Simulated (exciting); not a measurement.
Consider TlCl, space group Pm-3m.

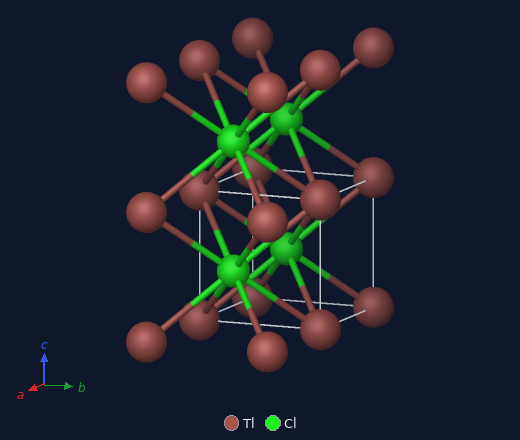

The structure (thallium brown, chlorine green). 2×1×2 cells are drawn. Some periodic images of atoms are drawn too.

```
Tl Cl
1.0
     3.83400    0.00000    0.00000
     0.00000    3.83400    0.00000
     0.00000    0.00000    3.83400
Tl Cl
1 1
Direct
  0.00000 0.00000 0.00000
  0.50000 0.50000 0.50000
```

Absorber: atom 2, with 8 Tl at 3.32 Å (cubic, site symmetry m-3m). Method: exciting, all-electron LAPW+lo, PBE, exchange and screened direct term (singlet BSE), 3×3×3 shifted k points, 21 conduction bands, |G+q| up to 3 bohr⁻¹ (2.5 in the exchange term), full RPA screening with nempty = 45, Lorentzian half width 0.45 eV.

The database entry behind the starting cell differs from later determinations by our own check (0.1 to 0.3 % short, probably kX units), so it need not match the best structure at ambient conditions.

Question: Predict the Cl L₂,₃ near-edge structure at this level.

Bound core exciton? Undecided on this mesh: the first bright state (over 5 % of the brightest) lies at -0.39 eV from the Kohn–Sham onset and at -0.68 eV from the lowest bare transition of its own mesh. Maxima (height): 5.8 eV (0.41), 8.3 eV (1.00), 10.0 eV (0.83), 12.3 eV (0.93), 17.8 eV (0.59) and 19.3 eV (0.62).

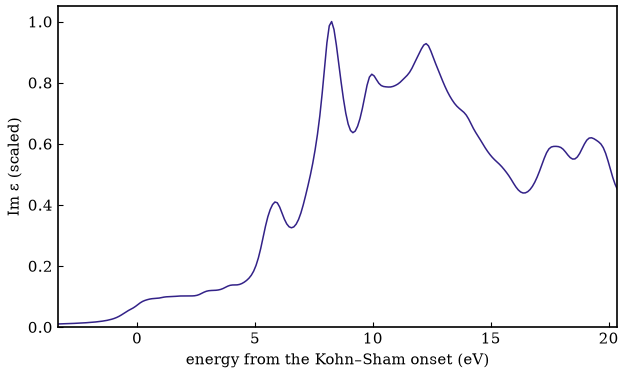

Energy from the Kohn–Sham onset, core level to the lowest empty state found on the meshes used; Im ε in relative units.

With 27 k points the binding energies are rough, and fine structure above the first lines is partly noise of the mesh. The kernel cutoff is low for a compact core orbital, so the effect of exchange is a lower bound. The zero comes from the unshifted 4×4×4 ground-state mesh; it is exact only where the band minimum lies on that mesh. The conduction states carry no spin here, so the exchange coupling to the spinor core hole is only partly held. The structure is a published determination, not relaxed.

Wall times in the study that this comes from, which may hold more runs than are used here (exciting, PBE, LAPW, TlCl, 2 atoms), all on 2 MPI ranks of Arm Neoverse V2, shared host:

| run | k-mesh | empty bands | runs | wall time |
| --- | --- | --- | --- | --- |
| SCF | 4×4×4 | – | 2 | 22 to 24 s each |
| core-level BSE | 3×3×3 | 21 | 1 | 8.9 min |

Each time is that of one step. Some steps read the files of earlier runs, which need not all be listed here.

[Banner, clock and machine lines of the logs are left out without a mark of their own.]

[Logs are printed without paths, hosts, clocks, repeated set-up lines and the standing remarks that a program may print on its own settings, such as how far it seeks lower states.]

[Hosts, paths, dates, database ids (printed as entryN), source tags and the programs' standing remarks are cut or masked in the printed files.]
